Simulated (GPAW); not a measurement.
# Magnetic state of Mn3ZnN from several starts, part 2 of 3

Wanted: the moments of Mn3ZnN and the energy of each order that was tried.

GPAW 26.7.0; PBE; plane waves with GPAW's PAW setups, scalar-relativistic.

So far, largest spin moment in the augmentation sphere (μB): step 2 (run 1 (ferro +++)) 2.25.

### 3. Run 2 (antiferro q=(0,0,1/2) +-+-+-)

An opposed order shows whether the pairs that it reverses prefer unlike signs.

The cell is doubled to 10 atoms to hold this order. Its mesh is chosen so that both cells sample the same points.

File order2.py:

```python
import json
import numpy as np
from ase import Atoms
from ase.parallel import paropen, parprint
from gpaw import GPAW

atoms = Atoms(['Mn', 'Mn', 'Mn', 'Mn', 'Mn', 'Mn', 'Zn', 'Zn', 'N', 'N'],
    cell=[[3.902, 0.0, 0.0],
         [0.0, 3.902, 0.0],
         [0.0, 0.0, 7.804]],
    scaled_positions=[[0.0, 0.5, 0.25],
         [0.0, 0.5, 0.75],
         [0.5, 0.0, 0.25],
         [0.5, 0.0, 0.75],
         [0.5, 0.5, 0.0],
         [0.5, 0.5, 0.5],
         [0.0, 0.0, 0.0],
         [0.0, 0.0, 0.5],
         [0.5, 0.5, 0.25],
         [0.5, 0.5, 0.75]],
    pbc=True,
    magmoms=[3.5, -3.5, 3.5, -3.5, 3.5, -3.5, 0.0, 0.0, 0.0, 0.0])
atoms.calc = GPAW(mode={'name': 'pw', 'ecut': 700},
    xc='PBE',
    kpts={'size': (8, 8, 4), 'gamma': True},
    occupations={'name': 'fermi-dirac', 'width': 0.05},
    convergence={'density': 1e-05, 'energy': 1e-05},
    maxiter=200,
    symmetry={'tolerance': 1e-4},
    txt='order2.txt')
e = atoms.get_potential_energy(force_consistent=True)
res = {'free_energy': e, 'energy_sigma0': atoms.get_potential_energy(), 'fermi_energy': atoms.calc.get_fermi_level()}
res['moments'] = atoms.get_magnetic_moments().tolist()
res['total'] = atoms.get_magnetic_moment()
parprint('site moments (muB):', np.round(res['moments'], 3))
parprint(f"total moment: {res['total']:.3f} muB")
parprint(f'free energy: {e:.6f} eV')
atoms.calc.write('order2.gpw')
with paropen('results.json', 'w') as f:
    json.dump(res, f)
```

Run with:

```
$ OMP_NUM_THREADS=1 mpirun -n 4 gpaw python order2.py > order2.log
```

Output:

```text
site moments (muB): [ 2.619 -2.619  2.619 -2.619  2.266 -2.266 -0.031  0.031 -0.036  0.036]
total moment: 0.000 muB
free energy: -78.909322 eV

--- order2.txt ---
Input parameters:
  mode=PW(ecut=700),
  convergence={'density': 1e-05, 'energy': 1e-05},
  kpts=MonkhorstPack(size=(8, 8, 4), gamma=True),
  maxiter=200,
  occupations=Occupations(name='fermi-dirac', width=0.05),
  symmetry=Symmetry(tolerance=0.0001),
  xc=XC(name='PBE')

Diagonalizing LCAO Hamiltonian
Converting LCAO to pw mode
   .---------.
  /|         |
 * |         |
 | |         |
 |Mn   N     |
 | |  Mn     |
 | |   Mn    |
 Zn|         |
 | |         |
 |Mn   N     |
 | .--Mn-----.
 |/    Mn   /
 Zn--------*

Atoms  # Å, Bohr magnetons
|   | symbol |        x |        y |        z |    initial magnetic moments |
|---|--------|----------|----------|----------|-----------------------------|
| 0 |     Mn | 0.000000 | 1.951000 | 1.951000 | ( 0.0000,  0.0000,  3.5000) |
| 1 |     Mn | 0.000000 | 1.951000 | 5.853000 | ( 0.0000,  0.0000, -3.5000) |
| 2 |     Mn | 1.951000 | 0.000000 | 1.951000 | ( 0.0000,  0.0000,  3.5000) |
| 3 |     Mn | 1.951000 | 0.000000 | 5.853000 | ( 0.0000,  0.0000, -3.5000) |
| 4 |     Mn | 1.951000 | 1.951000 | 0.000000 | ( 0.0000,  0.0000,  3.5000) |
| 5 |     Mn | 1.951000 | 1.951000 | 3.902000 | ( 0.0000,  0.0000, -3.5000) |
| 6 |     Zn | 0.000000 | 0.000000 | 0.000000 | ( 0.0000,  0.0000,  0.0000) |
| 7 |     Zn | 0.000000 | 0.000000 | 3.902000 | ( 0.0000,  0.0000,  0.0000) |
| 8 |      N | 1.951000 | 1.951000 | 1.951000 | ( 0.0000,  0.0000,  0.0000) |
| 9 |      N | 1.951000 | 1.951000 | 5.853000 | ( 0.0000,  0.0000,  0.0000) |

Unit cell  # Å
| periodic |        x |        y |        z |  lengths |    angles |
|----------|----------|----------|----------|----------|-----------|
|      yes | 3.902000 | 0.000000 | 0.000000 | 3.902000 | 90.000000 |
|      yes | 0.000000 | 3.902000 | 0.000000 | 3.902000 | 90.000000 |
|      yes | 0.000000 | 0.000000 | 7.804000 | 7.804000 | 90.000000 |

Number of symmetries: 8

BZ-sampling:
  Number of BZ points: 256
  Number of IBZ points: 45

  Monkhorst-Pack size: [8, 8, 4]
  Monkhorst-Pack shift: [0.0625, 0.0625, 0.125]

Plane wave coefficients: 5044
Cutoff: 700.0 eV

Spin-components: 2 (collinear spins)
Bands:           79
Projectors:      58
Spin-degeneracy: 1
Datatype:        complex128

Parallelization:
  kpt:    4
  domain: 1
  band:   1

Density:
  Valence electrons: 124.0
  Components: 2
  Grid points: [24 24 48]
  Charge: 0.0  # |e|

Potential:
  Grid points: [24 24 48]

[... setups left out ...]
Reference energy: -289770.624751  # eV

eigensolver:
  PPCG
  Converge bands: occupied
  niter=2

density mixing:
  MSR1-Mixer
  Pratt-step length: 0.05
  Maximum mixing coefficient: 0.75
  Old densities: 10
  SVD Regularization: 0.005
  Good broyden scale: 1.0
  Trust region scale: 1.0
  Backstep threshold: 4.0
  History deletion threshold: 6.0
  Fourier metric: weight=20.0, sigma=0.015

occupation numbers:
  Fermi-Dirac:
    width: 0.0500  # eV

poisson solver:
  ecut: 5600.0  # eV

xc functional:
  name: PBE with 2 nearest neighbor stencil

convergence criteria:
- Maximum integral of absolute [dens]ity change: 1e-05 electrons / valence electron
- Maximum [total energy] change in last 3 cyles: 1e-05 eV / valence electron
- Maximum integral of absolute [eigenst]ate change: 4e-08 eV^2 / valence electron
maximum number of iterations: 200

SCF iterations
|iter     |      energy | eigst |  dens |  magmom |
|---------|-------------|-------|-------|---------|
|iter:   1|       0s |  -81.884589 | +0.81 |       |  +0.0000|
|iter:   2|      14s |  -80.679432 | -0.19 | -1.23 |  -0.0000|
|iter:   3|      27s |  -79.892819 | -0.08 | -1.28 |  +0.0000|
|iter:   4|      41s |  -78.615522 | -0.30 | -1.17 |  -0.0000|
|iter:   5|      55s |  -78.666097 | -1.32 | -1.49 |  -0.0000|
|iter:   6|      69s |  -78.791655 | -2.00 | -1.69 |  -0.0000|
|iter:   7|      82s |  -78.840878 | -1.91 | -1.92 |  +0.0000|
|iter:   8|      96s |  -78.855632 | -2.50 | -2.34 |  +0.0000|
|iter:   9|     110s |  -78.865976 | -3.04 | -2.45 |  -0.0000|
|iter:  10|     124s |  -78.870477 | -3.32 | -2.66 |  +0.0004|
|iter:  11|     137s |  -78.870359 | -3.44 | -2.65 |  -0.0000|
|iter:  12|     151s |  -78.884218 | -3.29 | -2.64 |  -0.0018|
|iter:  13|     165s |  -78.868839 | -3.07 | -2.28 |  +0.0001|
|iter:  14|     179s |  -78.869948 | -4.20 | -3.13 |  -0.0008|
|iter:  15|     192s |  -78.869254c| -4.16 | -2.82 |  -0.0001|
|iter:  16|     206s |  -78.869372c| -4.63 | -3.46 |  -0.0002|
|iter:  17|     220s |  -78.869384c| -4.86 | -3.53 |  -0.0003|
|iter:  18|     234s |  -78.869365c| -5.16 | -3.69 |  -0.0001|
|iter:  19|     247s |  -78.869334c| -5.16 | -3.80 |  -0.0000|
|iter:  20|     261s |  -78.869341c| -5.29 | -3.85 |  +0.0000|
|iter:  21|     275s |  -78.869276c| -5.24 | -3.61 |  +0.0002|
|iter:  22|     289s |  -78.869269c| -5.82 | -4.01 |  +0.0003|
|iter:  23|     302s |  -78.869254c| -6.07 | -4.24 |  +0.0003|
|iter:  24|     316s |  -78.869261c| -6.25 | -4.18 |  +0.0003|
|iter:  25|     330s |  -78.869254c| -6.56 | -4.04 |  +0.0002|
|iter:  26|     344s |  -78.869252c| -7.25 | -4.52 |  +0.0002|
|iter:  27|     357s |  -78.869251c| -8.00c| -4.68 |  +0.0002|
|iter:  28|     364s |  -78.869249c| -7.89c| -5.19c|  +0.0001|

Converged in 28 steps
Energy contributions relative to reference atoms: (reference = -289770.624751)

Energy contributions:
  Kinetic:          28.786564
  Coulomb:         -23.648527
  Zero:              1.019288
  External:          0.000000
  Xc:              -84.986501
  Entropy:          -0.080146
  Spinorbit:         0.000000
  ----------------------------
  Free energy:     -78.909322
  Extrapolated:    -78.869249

dipole moment: (-32.527691, -32.527691, -32.539513)  # |e|*Ang

Total magnetic moment: (0.000000, 0.000000, 0.000143)

Local magnetic moments
|        x |        y |         z |
|----------|----------|-----------|
| 0.000000 | 0.000000 |  2.618968 |  # Mn   0
| 0.000000 | 0.000000 | -2.618892 |  # Mn   1
| 0.000000 | 0.000000 |  2.618968 |  # Mn   2
| 0.000000 | 0.000000 | -2.618892 |  # Mn   3
| 0.000000 | 0.000000 |  2.266008 |  # Mn   4
| 0.000000 | 0.000000 | -2.266019 |  # Mn   5
| 0.000000 | 0.000000 | -0.030852 |  # Zn   6
| 0.000000 | 0.000000 |  0.030849 |  # Zn   7
| 0.000000 | 0.000000 | -0.036162 |  # N    8
| 0.000000 | 0.000000 |  0.036162 |  # N    9

Fermi level: 8.656
Eigenvalues  # (at kpt = [0.000, 0.000, 0.000])
| band index |      eig [eV] | occ [0-1] |      eig [eV] | occ [0-1] |
|------------|---------------|-----------|---------------|-----------|
|          0 |       -71.913 |     1.000 |       -71.913 |     1.000 |
|        ... |               |           |               |           |
|         53 |         7.242 |     1.000 |         7.242 |     1.000 |
|         54 |         7.363 |     1.000 |         7.363 |     1.000 |
|         55 |         7.363 |     1.000 |         7.363 |     1.000 |
|         56 |         7.498 |     1.000 |         7.498 |     1.000 |
|         57 |         7.522 |     1.000 |         7.522 |     1.000 |
|         58 |         7.871 |     1.000 |         7.871 |     1.000 |
|         59 |         8.323 |     0.999 |         8.323 |     0.999 |
|         60 |         8.463 |     0.979 |         8.463 |     0.979 |
|         61 |         8.766 |     0.098 |         8.766 |     0.098 |
|         62 |         8.766 |     0.098 |         8.766 |     0.098 |
|         63 |         8.783 |     0.073 |         8.783 |     0.073 |
|         64 |         9.495 |     0.000 |         9.495 |     0.000 |
|         65 |         9.710 |     0.000 |         9.710 |     0.000 |
|         66 |         9.768 |     0.000 |         9.768 |     0.000 |
|         67 |         9.768 |     0.000 |         9.768 |     0.000 |
|         68 |        10.443 |     0.000 |        10.443 |     0.000 |
|        ... |               |           |               |           |
|         78 |        14.353 |     0.000 |        14.353 |     0.000 |

No gap
No difference between direct/indirect transitions
```

Run time: 6.5 min. Hardware: 4 MPI ranks of Arm Neoverse V2, shared host; peak memory 1.7 GiB.

Spin moment in the augmentation sphere by atom:

```csv
atom,spin moment in the augmentation sphere (μB)
Mn1,2.62
Mn2,-2.62
Mn3,2.62
Mn4,-2.62
Mn5,2.27
Mn6,-2.27
Zn7,-0.03
Zn8,0.03
N9,-0.04
N10,0.04
```

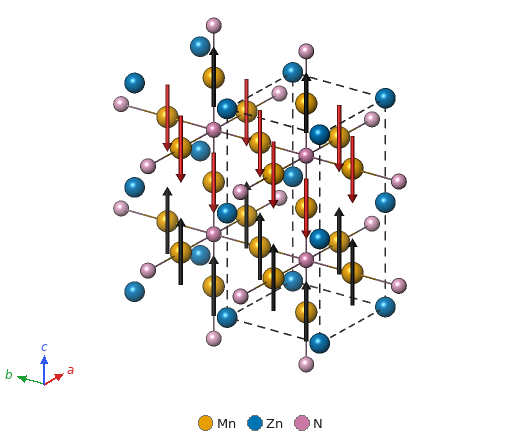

Spin moment in the augmentation sphere as arrows, the longest 2.62 μB. Up and down stand for the sign. Arrows give size and sign along the axis of quantisation, drawn up and down the page. The two directions have two colours. 1×2×1 cells are drawn. Some periodic images of atoms are drawn too.

This step gave:

| Quantity | Value |
| --- | --- |
| magnetization | 0 μB |
| final state | antiferromagnetic |

It lies 34.9 meV a seeded atom under the first start, and its largest moment is 2.62 μB against 2.25 μB.

### 4. Start 3: antiferro q=(0,0,1/2) +--++-

An opposed order shows whether the pairs that it reverses prefer unlike signs.

The cell is doubled to 10 atoms to hold this order. Its mesh is chosen so that both cells sample the same points.

order3.py is the script of step 3 with these lines changed:

```diff
@@ -21,3 +21,3 @@
     pbc=True,
-    magmoms=[3.5, -3.5, 3.5, -3.5, 3.5, -3.5, 0.0, 0.0, 0.0, 0.0])
+    magmoms=[3.5, -3.5, -3.5, 3.5, 3.5, -3.5, 0.0, 0.0, 0.0, 0.0])
 atoms.calc = GPAW(mode={'name': 'pw', 'ecut': 700},
@@ -29,3 +29,3 @@
     symmetry={'tolerance': 1e-4},
-    txt='order2.txt')
+    txt='order3.txt')
 e = atoms.get_potential_energy(force_consistent=True)
@@ -37,3 +37,3 @@
 parprint(f'free energy: {e:.6f} eV')
-atoms.calc.write('order2.gpw')
+atoms.calc.write('order3.gpw')
 with paropen('results.json', 'w') as f:
```

Run with:

```
$ OMP_NUM_THREADS=1 mpirun -n 4 gpaw python order3.py > order3.log
```

Output:

```text
site moments (muB): [ 2.696 -2.696 -2.696  2.696  1.909 -1.909 -0.035  0.035  0.     0.   ]
total moment: -0.000 muB
free energy: -79.206932 eV

--- order3.txt ---
Input parameters:
  mode=PW(ecut=700),
  convergence={'density': 1e-05, 'energy': 1e-05},
  kpts=MonkhorstPack(size=(8, 8, 4), gamma=True),
  maxiter=200,
  occupations=Occupations(name='fermi-dirac', width=0.05),
  symmetry=Symmetry(tolerance=0.0001),
[...]
|         55 |         7.712 |     1.000 |         7.712 |     1.000 |
[...]
|         65 |         9.318 |     0.000 |         9.318 |     0.000 |
|         66 |         9.318 |     0.000 |         9.318 |     0.000 |
|         67 |        10.013 |     0.000 |        10.013 |     0.000 |
|        ... |               |           |               |           |
|         78 |        14.352 |     0.000 |        14.352 |     0.000 |

No gap
No difference between direct/indirect transitions

[key lines of the parts left out:]
Free energy:     -79.206932
Converged in 23 steps
dipole moment: (-32.562623, -32.562623, -32.594324)  # |e|*Ang
Fermi level: 8.715
```

The job ended after 5.5 min (4 MPI ranks; peak memory 1.7 GiB; 22 min of CPU time).

Spin moment in the augmentation sphere by atom:

| atom | spin moment in the augmentation sphere (μB) |
| --- | --- |
| Mn1 | 2.70 |
| Mn2 | -2.70 |
| Mn3 | -2.70 |
| Mn4 | 2.70 |
| Mn5 | 1.91 |
| Mn6 | -1.91 |
| Zn7 | -0.04 |
| Zn8 | 0.04 |
| N9 | 0.00 |
| N10 | 0.00 |

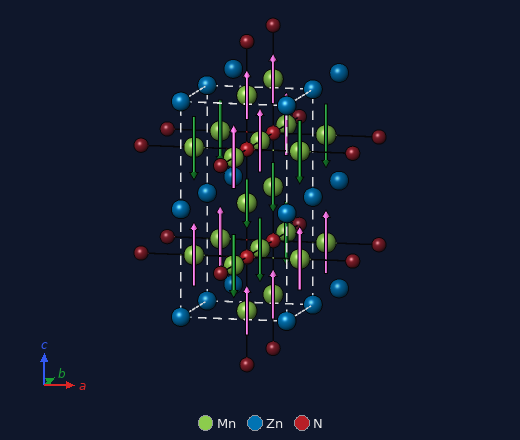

Spin moment in the augmentation sphere as arrows, the longest 2.70 μB. Up and down stand for the sign. Arrows give size and sign along the axis of quantisation, drawn up and down the page. The two directions have two colours. 1×2×1 cells are drawn. Some periodic images of atoms are drawn too.

Read from the output:

```
magnetization : 0 μB
final state   : antiferromagnetic
```

It lies 84.5 meV a seeded atom under the first start, and its largest moment is 2.70 μB against 2.25 μB.

### 5. Run 4 (antiferro q=(1/2,1/2,1/2) +-+-+-)

An opposed order shows whether the pairs that it reverses prefer unlike signs.

The cell is doubled to 10 atoms to hold this order. Its mesh is chosen so that both cells sample the same points.

File order4.py:

```python
import json
import numpy as np
from ase import Atoms
from ase.parallel import paropen, parprint
from gpaw import GPAW

atoms = Atoms(['Mn', 'Mn', 'Mn', 'Mn', 'Mn', 'Mn', 'Zn', 'Zn', 'N', 'N'],
    cell=[[7.804, 0.0, 0.0],
         [3.902, 3.902, 0.0],
         [3.902, 0.0, 3.902]],
    scaled_positions=[[0.5, 0.5, 0.5],
         [0.0, 0.5, 0.5],
         [0.0, 0.0, 0.5],
         [0.5, 0.0, 0.5],
         [0.0, 0.5, 0.0],
         [0.5, 0.5, 0.0],
         [0.0, 0.0, 0.0],
         [0.5, 0.0, 0.0],
         [0.75, 0.5, 0.5],
         [0.25, 0.5, 0.5]],
    pbc=True,
    magmoms=[3.5, -3.5, 3.5, -3.5, 3.5, -3.5, 0.0, 0.0, 0.0, 0.0])
atoms.calc = GPAW(mode={'name': 'pw', 'ecut': 700},
    xc='PBE',
    kpts={'size': (4, 8, 8), 'gamma': True},
    occupations={'name': 'fermi-dirac', 'width': 0.05},
    convergence={'density': 1e-05, 'energy': 1e-05},
    maxiter=200,
    symmetry={'tolerance': 1e-4},
    txt='order4.txt')
e = atoms.get_potential_energy(force_consistent=True)
res = {'free_energy': e, 'energy_sigma0': atoms.get_potential_energy(), 'fermi_energy': atoms.calc.get_fermi_level()}
res['moments'] = atoms.get_magnetic_moments().tolist()
res['total'] = atoms.get_magnetic_moment()
parprint('site moments (muB):', np.round(res['moments'], 3))
parprint(f"total moment: {res['total']:.3f} muB")
parprint(f'free energy: {e:.6f} eV')
atoms.calc.write('order4.gpw')
with paropen('results.json', 'w') as f:
    json.dump(res, f)
```

Run with:

```
$ OMP_NUM_THREADS=1 mpirun -n 4 gpaw python order4.py > order4.log
```

Output:

```text
site moments (muB): [ 2.185e+00 -2.185e+00  2.186e+00 -2.186e+00  2.186e+00 -2.186e+00
 -2.000e-03  2.000e-03 -0.000e+00 -0.000e+00]
total moment: 0.000 muB
free energy: -78.914293 eV

--- order4.txt ---
Input parameters:
  mode=PW(ecut=700),
  convergence={'density': 1e-05, 'energy': 1e-05},
  kpts=MonkhorstPack(size=(4, 8, 8), gamma=True),
  maxiter=200,
  occupations=Occupations(name='fermi-dirac', width=0.05),
[...]
|         59 |         7.851 |     1.000 |         7.851 |     1.000 |
[...]
|         69 |        10.127 |     0.000 |        10.128 |     0.000 |
|         70 |        10.127 |     0.000 |        10.128 |     0.000 |
|         71 |        10.529 |     0.000 |        10.529 |     0.000 |
|        ... |               |           |               |           |
|         78 |        12.016 |     0.000 |        12.016 |     0.000 |

No gap
No difference between direct/indirect transitions

[key lines of the parts left out:]
Free energy:     -78.914293
Converged in 24 steps
dipole moment: (-132.843331, -32.570470, -32.570470)  # |e|*Ang
Fermi level: 8.580
```

It took 15 min on 4 MPI ranks; peak memory 2.6 GiB; 60 min of CPU time.

Read from the output:

- magnetization: 0 μB
- final state: antiferromagnetic
- largest moment: 2.186 μB

It lies 35.7 meV a seeded atom under the first start, and its largest moment is 2.19 μB against 2.25 μB.

### 6. Start 5: antiferro q=(0,1/2,1/2) +-+-+-

An opposed order shows whether the pairs that it reverses prefer unlike signs.

The cell is doubled to 10 atoms to hold this order. Its mesh is chosen so that both cells sample the same points.

File order5.py:

```python
import json
import numpy as np
from ase import Atoms
from ase.parallel import paropen, parprint
from gpaw import GPAW

atoms = Atoms(['Mn', 'Mn', 'Mn', 'Mn', 'Mn', 'Mn', 'Zn', 'Zn', 'N', 'N'],
    cell=[[3.902, 0.0, 0.0],
         [0.0, 7.804, 0.0],
         [0.0, 3.902, 3.902]],
    scaled_positions=[[0.0, 0.0, 0.5],
         [0.0, 0.5, 0.5],
         [0.5, 0.75, 0.5],
         [0.5, 0.25, 0.5],
         [0.5, 0.25, 0.0],
         [0.5, 0.75, 0.0],
         [0.0, 0.0, 0.0],
         [0.0, 0.5, 0.0],
         [0.5, 0.0, 0.5],
         [0.5, 0.5, 0.5]],
    pbc=True,
    magmoms=[3.5, -3.5, 3.5, -3.5, 3.5, -3.5, 0.0, 0.0, 0.0, 0.0])
atoms.calc = GPAW(mode={'name': 'pw', 'ecut': 700},
    xc='PBE',
    kpts={'size': (8, 4, 8), 'gamma': True},
    occupations={'name': 'fermi-dirac', 'width': 0.05},
    convergence={'density': 1e-05, 'energy': 1e-05},
    maxiter=200,
    symmetry={'tolerance': 1e-4},
    txt='order5.txt')
e = atoms.get_potential_energy(force_consistent=True)
res = {'free_energy': e, 'energy_sigma0': atoms.get_potential_energy(), 'fermi_energy': atoms.calc.get_fermi_level()}
res['moments'] = atoms.get_magnetic_moments().tolist()
res['total'] = atoms.get_magnetic_moment()
parprint('site moments (muB):', np.round(res['moments'], 3))
parprint(f"total moment: {res['total']:.3f} muB")
parprint(f'free energy: {e:.6f} eV')
atoms.calc.write('order5.gpw')
with paropen('results.json', 'w') as f:
    json.dump(res, f)
```

Run with:

```
$ OMP_NUM_THREADS=1 mpirun -n 4 gpaw python order5.py > order5.log
```

Output:

```text
site moments (muB): [ 2.712 -2.712  2.198 -2.198  2.197 -2.197  0.004 -0.004 -0.014  0.014]
total moment: -0.000 muB
free energy: -79.093581 eV

--- order5.txt ---
Input parameters:
  mode=PW(ecut=700),
  convergence={'density': 1e-05, 'energy': 1e-05},
  kpts=MonkhorstPack(size=(8, 4, 8), gamma=True),
  maxiter=200,
  occupations=Occupations(name='fermi-dirac', width=0.05),
  symmetry=Symmetry(tolerance=0.0001),
[...]
|         57 |         7.610 |     1.000 |         7.610 |     1.000 |
[...]
|         67 |        10.132 |     0.000 |        10.132 |     0.000 |
|         68 |        10.183 |     0.000 |        10.183 |     0.000 |
|         69 |        10.281 |     0.000 |        10.281 |     0.000 |
|        ... |               |           |               |           |
|         78 |        13.664 |     0.000 |        13.664 |     0.000 |

No gap
No difference between direct/indirect transitions

[key lines of the parts left out:]
Free energy:     -79.093581
Converged in 23 steps
dipole moment: (-32.536628, -84.467572, -32.553471)  # |e|*Ang
Fermi level: 8.658
```

Elapsed: 13 min, on 4 MPI ranks; peak memory 2.5 GiB; 51 min of CPU time.

Numbers from this step:

```yaml
magnetization: 0 μB
final_state: antiferromagnetic
largest_moment: 2.712 μB
```

It lies 65.6 meV a seeded atom under the first start, and its largest moment is 2.71 μB against 2.25 μB.

(Part 2 of 3 ends here.)

[Logs and program files are shortened in this print: banners, set-up blocks, solver, clock and traceback lines can be left out without a mark of their own.]

[Logs are printed without paths, hosts, clocks, repeated set-up lines and the standing remarks that a program may print on its own settings, such as how far it seeks lower states.]

[Hosts, paths, dates, database ids (printed as entryN), source tags and the programs' standing remarks are cut or masked in the printed files.]

[Where a cell is said to come from a database of computed structures, the database is the Materials Project.]
